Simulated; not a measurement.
# Field-gradient calculation of ZrB₂

System: ZrB₂ (P6/mmm, 3 atoms in the cell).
Method: DFT, LDA, PAW with the program's default frozen-core files, scalar-relativistic, no spin polarisation.

The structure derives from an entry of the Crystallography Open Database. It belongs to a series of runs on one base structure; here: zz strain of +2 %, PAW files. Figures and captions count atoms from 1; the log counts them from 0 in places.

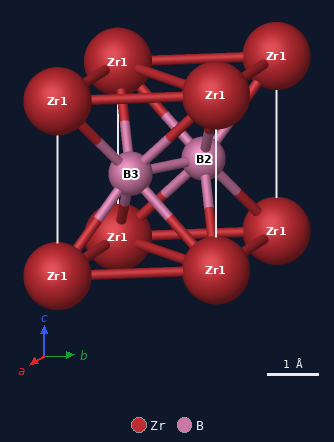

*The structure as given in the input (ball-and-stick view of the cell of the calculation, seen slightly off an axis; atoms are numbered from 1 in the order of the input).*

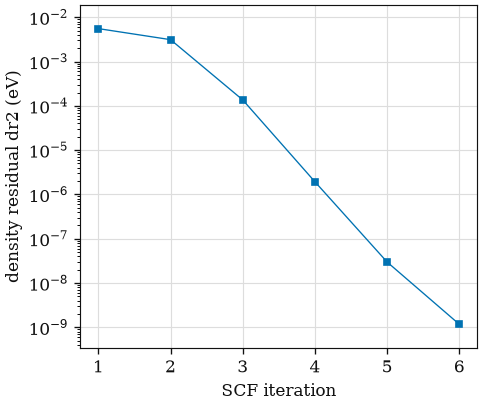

*Convergence of the self-consistent field: density residual dr2 against the SCF iteration.*

The residual falls at every step.

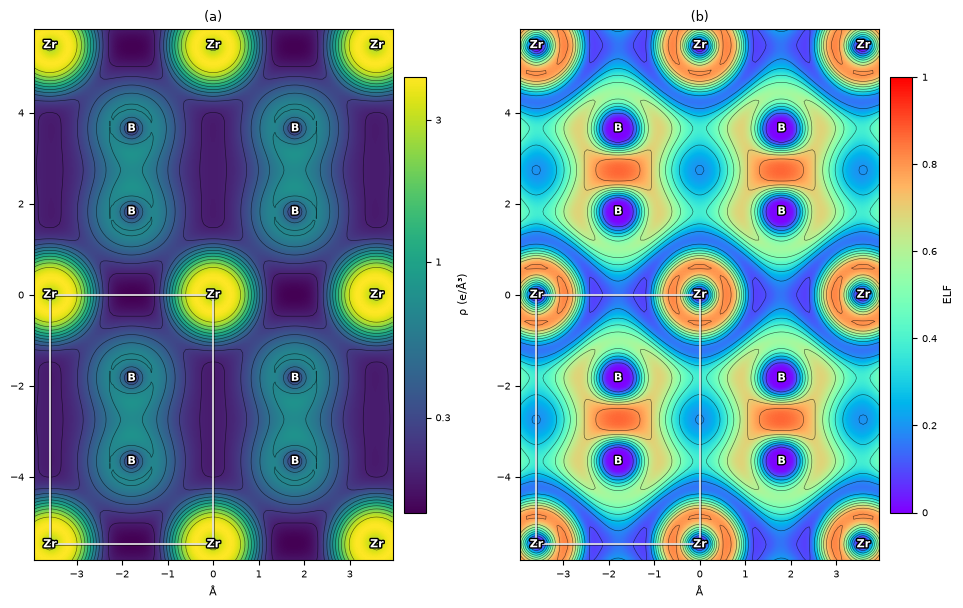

*(a) valence electron density; (b) ELF on the (110) plane of the conventional cell.*

B–B (1.83 Å): the density is about 0.72 e/Å³ at the midpoint; the ELF peaks at about 0.85 between the atoms, as expected for localised, shared-pair bonding. Zr–B (2.56 Å): ρ at the midpoint is about 0.3 e/Å³; the ELF is about 0.15 at the midpoint; no shared pair; the contact is polar. Away from the nuclei the density in this plane falls to 0.14 e/Å³ at its lowest. The strong features right at Zr lie inside the PAW spheres (semicore, d or f shells) and say nothing about bonding. The fields are those of the smooth PAW valence density.

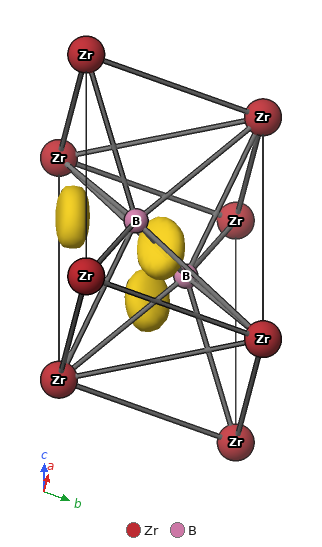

*Isosurface of the ELF at 0.8 (yellow), seen at an oblique angle. Only the valence region is drawn (cores and ρ < 0.01 e/Å³ removed). Sticks mark near contacts. The outline is the cell set on symmetry axes.*

Profiles from the grid: B–B (1.83 Å): the ELF peaks at about 0.85 between the atoms, as expected for localised, shared-pair bonding. Zr–B (2.56 Å): the ELF is about 0.15 at the midpoint (a polar contact without a shared pair, in a metal).

These pictures come from the run below.

## The input
```yaml
crystal:
  lattice:
    - [3.1649998255, 0.0, 0.0]
    - [-1.5824999128, 2.7409702519, 0.0]
    - [0.0, 0.0, 3.5904]
  atoms:
    - { symbol: Zr, position: [0.0, 0.0, 0.0] }
    - { symbol: B, position: [0.3333333333, 0.6666666667, 0.5] }
    - { symbol: B, position: [0.6666666667, 0.3333333333, 0.5] }
kpoints:
  mp_grid: { grid: [12, 12, 9] }
scf:
  occupations: { method: fermi_dirac, width: 0.05 }
hamiltonian:
  xc: lda
  pseudopotentials: { kind: paw }
output:
  forces: true
  stress: true
  eigenvalues: true
  efg: { contact_densities: true }
  write_density: true
  write_potential: true
  elf: true
  volumetric_format: npy
```

Launch command:
```bash
dft run input.yaml --threads 1 --pin off --max-ram 6144MiB --backend cpu --events-out ev --progress --plain --runs-dir out
```

## Output
```
Zr: output.efg is read without spin–orbit coupling, which moves field gradients at and beside such atoms by some per cent and up to a factor of two; PAW files take it under magnetization.noncollinear and magnetization.spin_orbit
Engine: dft, aarch64-unknown-linux-gnu
Pseudopotentials: kind: paw
Pseudopotential: Zr, paw, valence charge 12, recommended cutoff 420 eV (normal), Zr.paw
Pseudopotential: B, paw, valence charge 3, recommended cutoff 420 eV (normal), B.paw
Functional definition: SPW92
  exchange = slater_x
  correlation = pw_c
Crystal: 3 atoms, lattice volume = 31.147 Å³
Basis set: ecut = 420 eV, 563 PW (Γ)
Bands: 13, of which v1, the nominal top of the filled ones, is band 9 counted from 1 (8 counted from 0)
Symmetry: 24 space group operations
Space group: P6/mmm (ITA 191), of the structure as read, at distance tolerance 3.1e-5 Å
k-points: 95 of 1296
Non-local potential: Zr, projectors of the file, l = 0: 3, l = 1: 2, l = 2: 2, l = 3: 2
Non-local potential: B, projectors of the file, l = 0: 2, l = 1: 2, l = 2: 1
PAW form: soft (Blöchl's): semilocal exchange-correlation on the pseudo side does not see the compensation charge
PAW frozen core: Zr, regenerated for the run's functional, and the local potential with it (the file was generated under x = pbe(κ = 0.804, μ = 0.2195149727645171), c = pbe(β = 0.06672455060314922))
PAW frozen core: B, regenerated for the run's functional, and the local potential with it (the file was generated under x = pbe(κ = 0.804, μ = 0.2195149727645171), c = pbe(β = 0.06672455060314922))
PAW one-centre angular grid: Zr, 590 points (default); XC on 64 Gauss nodes
PAW one-centre angular grid: B, 110 points (default); XC on 64 Gauss nodes
Initial density: superposition of atomic densities (neutral atoms: chi_scale 0, normalization atom), corrected by the library's trained network
Initial wavefunctions: pseudopotential atomic-orbital guess
Functional: x = slater, c = lda
SCF iter   1: F=—  HF=-4380.218005 eV  |F-HF|=—  |Δ(HF+E_count)|=         —  Δρ=5.02e-3  dr2=5.54e-3  ethr=1.77e-3  ⟨swp⟩=4.9  Hψ=6029  notcnv=0
preconditioner: auto → none  [metal: Δε(μ)=0.107 eV  Ē_g=8.649 eV  σ=0.050 eV  W_gap=0.40  n_scr=8 (ndim 8)  ℏωp=21.0 eV  f_vac=0.000  D(μ)=0.26/eV (n_scr^D=0)  sad-step TF]
SCF iter   2: F=—  HF=-4380.217427 eV  |F-HF|=—  |Δ(HF+E_count)|=   5.78e-4  Δρ=3.14e-3  dr2=3.12e-3  ethr=3.08e-5  ⟨swp⟩=1.0  Hψ=2006  notcnv=0
SCF iter   3: F=—  HF=-4380.216747 eV  |F-HF|=—  |Δ(HF+E_count)|=   6.79e-4  Δρ=7.97e-4  dr2=1.36e-4  ethr=1.73e-5  ⟨swp⟩=2.1  Hψ=1953  notcnv=0
SCF iter   4: F=—  HF=-4380.216706 eV  |F-HF|=—  |Δ(HF+E_count)|=   4.12e-5  Δρ=1.29e-4  dr2=1.93e-6  ethr=7.55e-7  ⟨swp⟩=2.5  Hψ=2063  notcnv=0
SCF iter   5: F=—  HF=-4380.216707 eV  |F-HF|=—  |Δ(HF+E_count)|=   7.59e-7  Δρ=1.04e-5  dr2=2.98e-8  ethr=1.07e-8  ⟨swp⟩=2.1  Hψ=1940  notcnv=0
SCF iter   6: F=-4380.216707 eV  HF=-4380.216707 eV  |F-HF|=8.69e-10  |Δ(HF+E_count)|=   5.45e-9  Δρ=2.25e-6  dr2=1.17e-9  ethr=1.66e-10  ⟨swp⟩=5.0  Hψ=6700  notcnv=0
SCF 1 converged in 6 iterations: F = -4380.216707 eV  dr2 = 1.17e-9
  greatest PAW one-centre occupation: 0.997 electrons in one spin orbital (limit 2), on the Zr atom at site 0 (counted from 0), in its partial waves of l = 0
SCF converged after 6 iterations
Free energy (F): -4380.216707 eV
Harris-Foulkes:  -4380.216707 eV  (|F-HF|=8.69e-10)
Internal energy: -4380.214553 eV  (E = F + TS)
E sigma→0 (E₀):  -4380.215630 eV
Entropy (-TS):   -0.002154 eV (-0.718 meV/atom)
Fermi energy:    15.377797 eV
--- Per-component energies (eV) ---
  E_band       = -32.696005
  E_kinetic    = 434.724651
  E_local      = -569.984345  (includes V_loc(G=0)·N_el)
  E_nonlocal   = 105.815175
  E_hartree    = 178.216659
  E_xc         = -227.137029
  E_vxc        = -270.285007  (∫ρ·V_xc dr)
  E_paw        = -2993.994056  (= ΣΔE_a)
  E_vpaw       = -89.399162  (= ΣTr[D̂ρ^β])
  E_aug_tail   = 0.000013  (compensation charges beyond the density's cutoff)
  E_ewald      = -1308.317690
  E_core_change = 0.462069  (= ΣΔE_core)
  E_smearing   = -0.002154  (= −TS)
  E_closure    = 0.000000  (closes the sum)
  Σ components = -4380.216707   (vs F -4380.216707, Δ=0.00e0)
--- Forces (eV/Å), atoms counted from 1 ---
  atom   1  Zr     0.00000000     0.00000000     0.00000000
  atom   2  B     -0.00000000    -0.00000000     0.00000000
  atom   3  B      0.00000000     0.00000000     0.00000000
  max |Σ_I F_I| component: 1.85e-17 eV/Å
--- Stress (GPa, compression-positive) ---
       -9.711198       0.000000       0.000000
       -0.000000      -9.711198      -0.000000
        0.000000      -0.000000     -14.775250
  P = ⅓ Tr σ = -11.3992 GPa (-113.992 kbar)
--- PAW observables at the nuclei: V_zz in 10²¹ V/m², potentials from the cell's mean, atoms counted from 1 ---
  atom   1  Zr V_zz =    +4.991175   η = 0.0000   by run symmetry: allowed
            electrostatic potential = -5930.101452 V   contact ρ = 488369.571069 e/Å³
  atom   2  B  V_zz =    +0.164401   η = 0.0000   by run symmetry: allowed
            electrostatic potential = -332.556335 V   contact ρ = 475.375076 e/Å³
  atom   3  B  V_zz =    +0.164401   η = 0.0000   by run symmetry: allowed
            electrostatic potential = -332.556335 V   contact ρ = 475.375076 e/Å³
--- Band table (eV; the first three rows and the last of 95) ---
  k-point 0: bands = ["-33.2521", "-11.4986", "-10.9141", "-10.9141", "2.7762", "12.6929", "12.8369", "12.8369", "12.8732", "18.6352", "18.6352", "19.2524", "19.2524"]
  k-point 1: bands = ["-33.2503", "-11.5370", "-10.9116", "-10.9116", "2.9504", "11.6170", "12.9480", "12.9480", "13.8856", "17.8986", "17.8986", "18.9105", "18.9105"]
  k-point 2: bands = ["-33.2455", "-11.6326", "-10.9053", "-10.9053", "3.4315", "10.4199", "13.2739", "13.2739", "14.9518", "16.9156", "16.9156", "18.0673", "18.0673"]
  k-point 94: bands = ["-33.1043", "-11.5396", "-11.5311", "-11.5311", "6.7968", "6.7968", "10.3149", "12.7143", "12.7143", "19.1390", "20.8420", "20.8420", "21.8480"]
```

## File rho_z.tsv
```
# z_ang	rho[e/angstrom^3]
# format = dft-planar-average/11
# lattice	3.164999826	0.000000000	0.000000000
# lattice	-1.582499913	2.740970252	0.000000000
# lattice	0.000000000	0.000000000	3.590400000
# sites	3
# site	40	0.000000000	0.000000000	0.000000000
# site	5	-0.000000000	1.827313501	1.795200000
# site	5	1.582499913	0.913656751	1.795200000
0.000000	1.002735e0
0.149600	9.815178e-1
0.299200	9.013420e-1
0.448800	7.519778e-1
0.598400	5.747810e-1
0.748000	4.345929e-1
0.897600	3.654854e-1
1.047200	3.608022e-1
1.196800	3.954537e-1
1.346400	4.426138e-1
1.496000	4.794474e-1
1.645600	4.958872e-1
1.795200	4.990298e-1
1.944800	4.958872e-1
2.094400	4.794474e-1
2.244000	4.426138e-1
2.393600	3.954537e-1
2.543200	3.608022e-1
2.692800	3.654854e-1
2.842400	4.345929e-1
2.992000	5.747810e-1
3.141600	7.519778e-1
3.291200	9.013420e-1
3.440800	9.815178e-1
```

## File v_z.tsv
```
# z_ang	v_es[eV]	v_tot[eV]
# format = dft-planar-average/11
# xc	lda
# density_cutoff_ev	1680
# datasets	Zr=:simpson_from_first_knot:soft:shift=-1684182	B=:simpson_from_first_knot:soft:shift=-760788
# lattice	3.164999826	0.000000000	0.000000000
# lattice	-1.582499913	2.740970252	0.000000000
# lattice	0.000000000	0.000000000	3.590400000
# sites	3
# site	40	0.000000000	0.000000000	0.000000000
# site	5	-0.000000000	1.827313501	1.795200000
# site	5	1.582499913	0.913656751	1.795200000
0.000000	-3.371209e0	-1.721578e1
0.149600	-2.627385e0	-1.636737e1
0.299200	-5.345774e-1	-1.394900e1
0.448800	2.551582e0	-1.034611e1
0.598400	6.037607e0	-6.275124e0
0.748000	9.125395e0	-2.697591e0
0.897600	1.104845e1	-5.095296e-1
1.047200	1.157368e1	1.155583e-3
1.196800	1.026539e1	-1.551616e0
1.346400	7.072537e0	-5.106529e0
1.496000	3.280542e0	-9.296947e0
1.645600	4.158272e-1	-1.250232e1
1.795200	-6.182416e-1	-1.367522e1
1.944800	4.158272e-1	-1.250232e1
2.094400	3.280542e0	-9.296947e0
2.244000	7.072537e0	-5.106529e0
2.393600	1.026539e1	-1.551616e0
2.543200	1.157368e1	1.155583e-3
2.692800	1.104845e1	-5.095296e-1
2.842400	9.125395e0	-2.697591e0
2.992000	6.037607e0	-6.275124e0
3.141600	2.551582e0	-1.034611e1
3.291200	-5.345774e-1	-1.394900e1
3.440800	-2.627385e0	-1.636737e1
```

## Results in brief

```csv
quantity,value
outcome,converged
space group (tolerance 0.01 Å),P6/mmm (191)
electrons treated,18
free energy,−4380.2167 eV
Fermi energy,15.378 eV
pressure,−11.40 GPa
field gradient V_zz (10²¹ V/m²),"Zr 4.99, B 0.16, B 0.16"
largest force (length of the vector),under 0.001 eV/Å
hardware,"1 thread of Arm Neoverse V2, 24 GiB of memory available, shared host"
wall time,3.7 s
peak memory,0.36 GiB
```

## Notes

The program warns: the field gradients leave out spin–orbit coupling. The cell is under a tension of 11.4 GPa at this level, so it is not at its equilibrium volume.
